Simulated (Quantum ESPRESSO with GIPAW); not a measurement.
## BPO4: from the crystal structure to its NMR spectrum

Wanted: NMR shieldings for each site of BPO4.

Method: DFT, PBEsol, plane-wave PAW (pslibrary 1.0.0 recipes), scalar-relativistic, GIPAW; a patched development version of the program, in Quantum ESPRESSO with GIPAW 8.0dev (patched build).

**1. The starting structure**

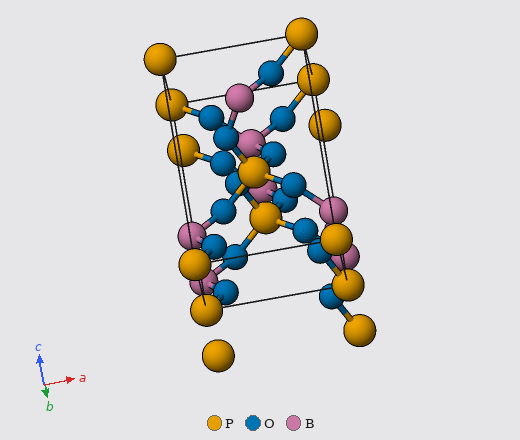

Start, viewed from a free direction; phosphorus orange, oxygen blue, boron pink. 1×2×1 cells are drawn. This picture shows the conventional cell, with its axes. Bonds to atoms that aren't drawn are left out. Some periodic images of atoms are drawn too.

The cell is an entry of the Crystallography Open Database; it need not be the form that is stable at ambient conditions.

This structure had its atoms relaxed beforehand (DFT, PBEsol, plane-wave PAW (pslibrary 1.0.0 recipes), Quantum ESPRESSO with GIPAW), starting from the database entry, since shieldings follow bond lengths closely.

**2. Ground state**

First the ground state. The response equations take the occupied wavefunctions as exact, so conv_thr is set much tighter than for an energy. No empty states are asked for: the response is solved without them. The mesh has a spacing of 0.35 Å⁻¹ at most. The PAW files were made with ld1.x from the pslibrary 1.0.0 recipes, with GIPAW reconstruction switched on.

Input file scf.in:

```
&control
  calculation = 'scf'
  prefix = 'x'
  outdir = './tmp/'
  pseudo_dir = './'
/
&system
  ibrav = 0
  nat = 6
  ntyp = 3
  ecutwfc = 55
  ecutrho = 330
  nbnd = 16
/
&electrons
  conv_thr = 1.0d-10
  mixing_beta = 0.7
  electron_maxstep = 100
/
ATOMIC_SPECIES
  P 30.974 P.pbesol-n-kjpaw_psl.1.0.0-gipaw.UPF
  O 15.999 O.pbesol-n-kjpaw_psl.1.0.0-gipaw.UPF
  B 10.810 B.pbesol-n-kjpaw_psl.1.0.0-gipaw.UPF
CELL_PARAMETERS angstrom
  -2.16600000 2.16600000 3.32000000
  2.16600000 -2.16600000 3.32000000
  2.16600000 2.16600000 -3.32000000
ATOMIC_POSITIONS crystal
  P -0.00000000 -0.00000000 -0.00000000
  O 0.01805648 0.61316868 0.88547300
  O 0.86741652 0.98194352 0.59511220
  O 0.72769568 0.13258348 0.11452700
  O 0.38683132 0.27230432 0.40488780
  B 0.75000000 0.25000000 0.50000000
K_POINTS automatic
  6 6 6 0 0 0
```

Command:

```bash
$ mpirun -np 4 pw.x -nk 4 -in scf.in > scf.out
```

Log:

```text
using ibrav=0 with symmetry is DISCOURAGED, use correct ibrav instead

     bravais-lattice index     =            0
     lattice parameter (alat)  =       8.5364  a.u.
     unit-cell volume          =     420.4473 (a.u.)^3
     number of atoms/cell      =            6
     number of atomic types    =            3
     number of electrons       =        32.00
     number of Kohn-Sham states=           16
     kinetic-energy cutoff     =      55.0000  Ry
     charge density cutoff     =     330.0000  Ry
     scf convergence threshold =      1.0E-10
     mixing beta               =       0.7000
     number of iterations used =            8  plain     mixing
     Exchange-correlation= SLA-PW-PSX-PSC
                           (   1   4  10   8   0   0   0)
[...]
P                 5.00    30.97400     P ( 1.00)
     O                 6.00    15.99900     O ( 1.00)
     B                 3.00    10.81000     B ( 1.00)

      4 Sym. Ops. (no inversion) found
[...]
number of k points=    36
[...]
Dense  grid:    42585 G-vectors     FFT dimensions: (  50,  50,  50)

     Smooth grid:    23181 G-vectors     FFT dimensions: (  45,  45,  45)

     Check: negative core charge=   -0.000004

     Initial potential from superposition of free atoms

     starting charge      31.9996, renormalised to      32.0000
     Starting wfcs are   24 randomized atomic wfcs

     Self-consistent Calculation

     iteration #  1     ecut=    55.00 Ry     beta= 0.70
     Davidson diagonalization with overlap
     ethr =  1.00E-02,  avg # of iterations =  2.0

     total energy              =    -229.48173468 Ry
     estimated scf accuracy    <       1.55177773 Ry

     iteration #  2     ecut=    55.00 Ry     beta= 0.70
     Davidson diagonalization with overlap
     ethr =  4.85E-03,  avg # of iterations =  6.3

     total energy              =    -230.51177580 Ry
     estimated scf accuracy    <       0.61257342 Ry

     iteration #  3     ecut=    55.00 Ry     beta= 0.70
     Davidson diagonalization with overlap
     ethr =  1.91E-03,  avg # of iterations =  2.7

     total energy              =    -230.50680434 Ry
     estimated scf accuracy    <       0.19508713 Ry

[...]
total energy              =    -230.65918979 Ry
[...]
iteration # 28     ecut=    55.00 Ry     beta= 0.70
     Davidson diagonalization with overlap
     ethr =  3.04E-11,  avg # of iterations =  7.7

     total energy              =    -230.65918981 Ry
     estimated scf accuracy    <          6.5E-10 Ry

     iteration # 29     ecut=    55.00 Ry     beta= 0.70
     Davidson diagonalization with overlap
     ethr =  2.02E-12,  avg # of iterations =  6.7

     End of self-consistent calculation
     [one-electron energies left out]

!    total energy              =    -230.65918981 Ry
     total all-electron energy =     -1333.062592 Ry
     estimated scf accuracy    <          1.9E-11 Ry

     The total energy is the sum of the following terms:
     one-electron contribution =     -64.18781142 Ry
     hartree contribution      =      50.42347202 Ry
     xc contribution           =     -37.33768395 Ry
     ewald contribution        =     -97.07825211 Ry
     one-center paw contrib.   =     -82.47891435 Ry

     convergence has been achieved in  29 iterations
[...]
JOB DONE.
```

It took 62 s on 4 MPI ranks of Arm Neoverse V1, shared host; peak memory 0.6 GiB.

It converged in 29 cycles to an estimated accuracy of 2e-11 Ry, on 36 irreducible k-points.

**3. GIPAW: job nmr**

A uniform field breaks periodicity, so gipaw.x applies it as a wave of small q and takes the limit. It solves for the first-order states, builds the induced current and gets the field at each nucleus by Biot–Savart; the PAW spheres add what the smooth waves miss near the nuclei. pawproj makes the reconstruction use the PAW data sets' own projectors.

Input file nmr.in:

```
&inputgipaw
  job = 'nmr'
  prefix = 'x'
  tmp_dir = './tmp/'
  restart_mode = 'from_scratch'
  verbosity = 'low'
  q_gipaw = 0.01
  spline_ps = .true.
  conv_threshold = 1.0d-11
  use_nmr_macroscopic_shape = .false.
  pawproj(1) = .true.
  pawproj(2) = .true.
  pawproj(3) = .true.
/
```

Command:

```bash
$ mpirun -np 4 gipaw.x -in nmr.in > nmr.out
```

Log:

```text
[banner, memory and clock lines left out]
[a note of our patched build left out]

     Parallelizing q-star over 1 images

     IMPORTANT: XC functional enforced from input :
     Exchange-correlation= PBESOL
                           (   1   4  10   8   0   0   0)
     Any further DFT definition will be discarded
     Please, verify this is what you really want

     Check: negative core charge=   -0.000004
[...]
alpha_pv=     42.2384 eV

     spline_ps is .false., expect some extrapolation errors

     q-space interpolation up to    66.00 Rydberg

     GIPAW job: nmr
     NMR macroscopic correction: no
[...]
Computing the magnetic susceptibility     isolve=0    ethr=  0.1000E-10
     Starting from scratch
     k-point #    1 of    36      pool #  1    cpu time:       0.9
[...]
End of magnetic susceptibility calculation

     f-sum rule (1st term):
           -30.2363          0.0007          0.0000
            -0.0007        -30.2363         -0.0000
             0.0000          0.0000        -30.2331

     f-sum rule (2nd term):
            -0.7253         -0.0007          0.0000
             0.0007         -0.7253          0.0000
             0.0000         -0.0000         -0.7285

     f-sum rule (should be   -30.9600):
           -30.9616         -0.0000          0.0000
             0.0000        -30.9616         -0.0000
             0.0000          0.0000        -30.9616

[... susceptibilities left out ...]
     Contributions to the NMR chemical shifts: -------------------------------

     Macroscopic shape contribution in ppm:                    0.00
             0.0000          0.0000          0.0000
             0.0000          0.0000          0.0000
             0.0000          0.0000          0.0000

     Core contribution in ppm:

     Atom  1  P   pos: (  0.000000  0.000000  0.000000)  core sigma:         907.87
     Atom  2  O   pos: (  0.709934  0.139227 -0.186862)  core sigma:         270.50
     Atom  3  O   pos: (  0.340269  0.230439  0.921823)  core sigma:         270.50
     Atom  4  O   pos: ( -0.230439  0.340269  0.548099)  core sigma:         270.50
     Atom  5  O   pos: (  0.139227  0.249057  0.186862)  core sigma:         270.50
     Atom  6  B   pos: (  0.000000  0.479496  0.367481)  core sigma:         164.77

     Bare contribution in ppm:

     Atom  1  P   pos: (  0.000000  0.000000  0.000000)  bare sigma:         -41.34
[...]
Atom  2  O   pos: (  0.709934  0.139227 -0.186862)  bare sigma:          43.84
[...]
Atom  3  O   pos: (  0.340269  0.230439  0.921823)  bare sigma:          43.84
[...]
Atom  4  O   pos: ( -0.230439  0.340269  0.548099)  bare sigma:          43.84
[...]
Atom  5  O   pos: (  0.139227  0.249057  0.186862)  bare sigma:          43.84
[...]
Atom  6  B   pos: (  0.000000  0.479496  0.367481)  bare sigma:         -45.08
[...]
Diamagnetic contribution in ppm:

     Atom  1  P   pos: (  0.000000  0.000000  0.000000)  dia sigma:          -1.98
[...]
Atom  2  O   pos: (  0.709934  0.139227 -0.186862)  dia sigma:          18.30
[...]
Atom  3  O   pos: (  0.340269  0.230439  0.921823)  dia sigma:          18.30
[...]
Atom  4  O   pos: ( -0.230439  0.340269  0.548099)  dia sigma:          18.30
[...]
Atom  5  O   pos: (  0.139227  0.249057  0.186862)  dia sigma:          18.30
[...]
Atom  6  B   pos: (  0.000000  0.479496  0.367481)  dia sigma:           2.89
[...]
Paramagnetic contribution in ppm:

     Atom  1  P   pos: (  0.000000  0.000000  0.000000)  para sigma:        -580.85
[...]
Atom  2  O   pos: (  0.709934  0.139227 -0.186862)  para sigma:          32.35
[...]
Atom  3  O   pos: (  0.340269  0.230439  0.921823)  para sigma:          32.35
[...]
Atom  4  O   pos: ( -0.230439  0.340269  0.548099)  para sigma:          32.35
[...]
Atom  5  O   pos: (  0.139227  0.249057  0.186862)  para sigma:          32.35
[...]
Atom  6  B   pos: (  0.000000  0.479496  0.367481)  para sigma:         -29.34
[...]
Paramagnetic US occ-occ contribution in ppm:

     Atom  1  P   pos: (  0.000000  0.000000  0.000000)  para_oo sigma:          -4.71
[...]
Atom  2  O   pos: (  0.709934  0.139227 -0.186862)  para_oo sigma:          -3.00
[...]
Atom  3  O   pos: (  0.340269  0.230439  0.921823)  para_oo sigma:          -3.00
[...]
Atom  4  O   pos: ( -0.230439  0.340269  0.548099)  para_oo sigma:          -3.00
[...]
Atom  5  O   pos: (  0.139227  0.249057  0.186862)  para_oo sigma:          -3.00
[...]
Atom  6  B   pos: (  0.000000  0.479496  0.367481)  para_oo sigma:          -0.13
[...]
Paramagnetic US L_R Q_R contribution in ppm:

     Atom  1  P   pos: (  0.000000  0.000000  0.000000)  para_lq sigma:          24.51
[...]
Atom  2  O   pos: (  0.709934  0.139227 -0.186862)  para_lq sigma:        -202.36
[...]
Atom  3  O   pos: (  0.340269  0.230439  0.921823)  para_lq sigma:        -202.36
[...]
Atom  4  O   pos: ( -0.230439  0.340269  0.548099)  para_lq sigma:        -202.36
[...]
Atom  5  O   pos: (  0.139227  0.249057  0.186862)  para_lq sigma:        -202.36
[...]
Atom  6  B   pos: (  0.000000  0.479496  0.367481)  para_lq sigma:          -3.28
[...]
Total NMR chemical shifts in ppm: ---------------------------------------
     (adopting the Simpson convention for anisotropy and asymmetry)-----------

     Atom  1  P   pos: (  0.000000  0.000000  0.000000)  Total sigma:         303.50
           298.7183        -40.7458          0.0000
            40.7458        298.7183          0.0000
             0.0000          0.0000        313.0782

     P       1    anisotropy:     14.36    eta:    0.0000
[...]
Atom  2  O   pos: (  0.709934  0.139227 -0.186862)  Total sigma:         159.64
           178.4794        -14.2932         30.2039
           -17.7095        138.1059        -17.6233
            23.3101        -16.4581        162.3338

     O       2    anisotropy:     69.79    eta:    0.3100
[...]
Atom  3  O   pos: (  0.340269  0.230439  0.921823)  Total sigma:         159.64
[... its tensor is left out ...]
     Atom  4  O   pos: ( -0.230439  0.340269  0.548099)  Total sigma:         159.64
[... its tensor is left out ...]
     Atom  5  O   pos: (  0.139227  0.249057  0.186862)  Total sigma:         159.64
[... its tensor is left out ...]
     Atom  6  B   pos: (  0.000000  0.479496  0.367481)  Total sigma:          89.83
            88.7335          4.6399         -0.0000
            -4.6399         88.7335          0.0000
            -0.0000          0.0000         92.0212

     B       6    anisotropy:      3.29    eta:    0.0000
[...]
```

It took 6.5 min on 4 MPI ranks; peak memory 0.34 GiB.

The f-sum rule is met to 0.0016 of 31.0 (0.005 %). Converged shieldings require that this miss be small, but a small miss does not prove them.

From the symmetric part of each tensor, with principal values σ11 ≤ σ22 ≤ σ33: σ_iso is their mean, the span is σ33 − σ11 and the skew 3(σ_iso − σ22)/span. (gipaw.x prints an anisotropy in another convention.)

| site | atom no. | atoms in cell | σ_iso (ppm) | span (ppm) | skew |
| --- | --- | --- | --- | --- | --- |
| P | 1 | 1 | 303.5 | 14.4 | 1.00 |
| O | 2 | 4 | 159.6 | 77.0 | 0.63 |
| B | 6 | 1 | 89.8 | 3.3 | 1.00 |

The macroscopic shape term is switched off. For a spherical sample the valence susceptibility of this run would add about 9 ppm to every site, a rough estimate, since the susceptibility converges slowly and lacks part of the PAW terms. Differences within the crystal don't depend on it, but shieldings of different compounds can't be compared to better than a few ppm without it.

An axis of order three or more runs through P and B, so two principal values coincide and the skew is ±1. In this run the largest span is that of O (site symmetry 1), with principal values 129.2, 143.6 and 206.2 ppm.

How the isotropic values are made up (ppm). The core part is that of the free atom's core; bare is the current of the smooth valence states; the last two are what the PAW spheres add to the diamagnetic and the paramagnetic current:

| site | core | bare | reconstruction, dia | reconstruction, para |
| --- | --- | --- | --- | --- |
| P | 907.9 | -41.3 | -2.0 | -561.0 |
| O | 270.5 | 43.8 | 18.3 | -173.0 |
| B | 164.8 | -45.1 | 2.9 | -32.8 |

11B and 17O also have a quadrupolar coupling here. It is not given: on PAW files the efg job of this gipaw.x leaves out the augmentation charge of neighbouring atoms and can miss by tens of per cent.

**4. NMR parameters by site**

Spectra are read against a reference compound, and shifts rise as shieldings fall. A slope other than one corrects for the functional's tendency to overstate or understate differences of shielding.

Reference lines, from the same functional and files: 31P: δ = (270.1 − σ) / 1.158, zero at H3PO4 85%, fitted to 4 measured values, from AlPO4, CsH2PO4, Li3PO4 and NH4H2PO4, with a scatter of 0.89 ppm r.m.s. (this compound left out), on σ without the shape term; 11B: δ = (95.8 − σ), zero at BF3.Et2O, fitted to 4 measured values, from BN, Ca(BH4)2 and LiBH4, with a scatter of 2.2 ppm r.m.s., with σ taken with the shape term of a sphere (8.7 ppm here). Kinds of site that fitted badly were split off after the misses were seen, so the scatter is that of the points kept.

Covalently bonded atoms count as neighbours within 1.18 times the sum of their radii. Otherwise a cation's neighbours lie within 1.2 times its shortest bond (1.3 for large cations, each anion's radius taken off where they differ), and an anion's are the cations that count it.

| site | atom no. | atoms in cell | surroundings | bonds (Å) | δ_iso (ppm) |
| --- | --- | --- | --- | --- | --- |
| P | 1 | 1 | PO4, Q4(4B) | 1.541 | -28.8 |
| O | 2 | 4 | bridging B-O-P, 130° | 1.46 to 1.54 | - |
| B | 6 | 1 | BO4 | 1.465 | -2.8 |

Simulated spectrum, 31P MAS at 20 kHz, 18.8 T (324.3 MHz), lines broadened by 1.2 ppm; rigid lattice, with dipolar and J couplings left out: a single narrow line at -28.8 ppm.

**5. Cost against result**

Each row names what was changed: another mesh tests the sampling of the zone; another functional shows how far the paramagnetic term hangs on the exchange-correlation form; another cutoff tests the basis.

Changes of σ_iso (ppm) against the run above (PBEsol, cutoffs 55 and 330 Ry, mesh 6×6×6, 30 min). Times are CPU times of pw.x and gipaw.x together, on 4 MPI ranks of Arm Neoverse V1, shared host; on a shared host they are rough. A run is marked as doubtful where the f-sum miss passes 0.015 electrons, or that much for each three atoms in larger cells (with Tl, Pb, Hg, Bi or Sn a third of that, or a mesh spacing over 0.26 Å⁻¹), or where the susceptibility is unphysically large.

| run | CPU time | f-sum miss | P | O | B |
| --- | --- | --- | --- | --- | --- |
| mesh 7×7×7 | 46 min | 0.0017 | +0.0 | +0.0 | +0.0 |
| LDA | 30 min | 0.0015 | -16.2 | -7.4 | -2.5 |
| cutoffs 40 and 330 Ry (marked) | 16 min | 0.032 | +0.1 | -0.2 | -0.1 |
| mesh 4×4×4 (coarse on purpose) | 13 min | 0.0026 | -0.0 | -0.2 | -0.0 |
| Wu-Cohen | 29 min | 0.0016 | -2.7 | -0.1 | -0.0 |

The largest move is -16.2 ppm, on P, from LDA.

**6. A bad input**

One more run, with a slip of the kind that is easily made.

scf.in: that of step 2 with these lines changed.

```diff
@@ -10,4 +10,4 @@
   ntyp = 3
-  ecutwfc = 55
-  ecutrho = 330
+  ecutwfc = 35
+  ecutrho = 70
   nbnd = 16
```

Command:

```bash
$ mpirun -np 4 pw.x -nk 4 -in scf.in > scf.out
```

This SCF reached its threshold; then the response:

nmr.in is that of step 3.

Command:

```bash
$ mpirun -np 4 gipaw.x -in nmr.in > nmr.out
```

Log:

```text
[banner, memory and clock lines left out]
[a note of our patched build left out]

     Parallelizing q-star over 1 images

     IMPORTANT: XC functional enforced from input :
     Exchange-correlation= PBESOL
                           (   1   4  10   8   0   0   0)
     Any further DFT definition will be discarded
     Please, verify this is what you really want

     Check: negative core charge=   -0.001113

     negative rho (up, down):  8.498E-03 0.000E+00
[...]
alpha_pv=     42.3358 eV

     spline_ps is .false., expect some extrapolation errors

     q-space interpolation up to    42.00 Rydberg

     GIPAW job: nmr
     NMR macroscopic correction: no
[...]
Computing the magnetic susceptibility     isolve=0    ethr=  0.1000E-10
     Starting from scratch
     k-point #    1 of    36      pool #  1    cpu time:       0.6
[...]
End of magnetic susceptibility calculation

     f-sum rule (1st term):
           -30.1830          0.0009          0.0000
            -0.0009        -30.1830         -0.0000
[...]
Atom  5  O   pos: (  0.139227  0.249057  0.186862)  para_lq sigma:        -187.63
[...]
Atom  6  B   pos: (  0.000000  0.479496  0.367481)  para_lq sigma:          -2.99
[...]
Total NMR chemical shifts in ppm: ---------------------------------------
     (adopting the Simpson convention for anisotropy and asymmetry)-----------

     Atom  1  P   pos: (  0.000000  0.000000  0.000000)  Total sigma:         302.27
[...]
P       1    anisotropy:     14.71    eta:    0.0000
[...]
Atom  2  O   pos: (  0.709934  0.139227 -0.186862)  Total sigma:         164.34
[...]
O       2    anisotropy:     67.02    eta:    0.3312
[...]
Atom  3  O   pos: (  0.340269  0.230439  0.921823)  Total sigma:         164.34
[...]
Atom  4  O   pos: ( -0.230439  0.340269  0.548099)  Total sigma:         164.34
[...]
Atom  5  O   pos: (  0.139227  0.249057  0.186862)  Total sigma:         164.34
[...]
Atom  6  B   pos: (  0.000000  0.479496  0.367481)  Total sigma:          96.10
[...]
B       6    anisotropy:      3.26    eta:    0.0000
[...]
```

The job ended after 1.7 min (4 MPI ranks; peak memory 0.23 GiB; 6.8 min of CPU time).

The run ends without an error, but the fault (a lowered wave cutoff with a density cutoff of only 2 times it) moves σ_iso of B by +6.3 ppm (both without the shape term); the f-sum rule is missed by 0.12 electrons. Its numbers are not to be used. The smooth density needs four times the wave cutoff, and augmentation charges more.

**7. Summary of results**

- 31P shift: -28.8 ppm
- 11B shift: -2.8 ppm
- 17O shielding without shape term: 159.6 ppm

What this shows: 31P has one site (PO4, Q4(4B)), with isotropic shift -28.8 ppm. 11B has one site (BO4), with isotropic shift -2.8 ppm. Going to mesh 7×7×7 changes no isotropic shielding by more than 0.002 ppm, so the main run is converged in that respect. A higher cutoff was not carried through on these files. The cheaper run with mesh 4×4×4 takes about 45 % of the time and is off by 0.039 ppm on P, and by 0.2 ppm at most. The largest change with the functional is 16.2 ppm in absolute shielding; part of that drops out once each functional has its own reference line. This build of gipaw.x prints that it is not audited and that its numbers are no references by themselves. It also reports spline_ps as false although the input sets it; why was not traced. pw.x warned of eigenvalues not converged in some cycles of 2 ground-state runs, which then met the threshold.

[Banner, clock, file and message-heading lines were taken out of the pw.x and gipaw.x logs.]

[Logs are printed without paths, hosts, clocks, repeated set-up lines and the standing remarks that a program may print on its own settings, such as how far it seeks lower states.]

[Hosts, paths, dates, database ids (printed as entryN), source tags and the programs' standing remarks are cut or masked in the printed files.]

[Where no reference line passes its bar on scatter, no shift is given, so a measured shift of this compound may stand uncompared.]
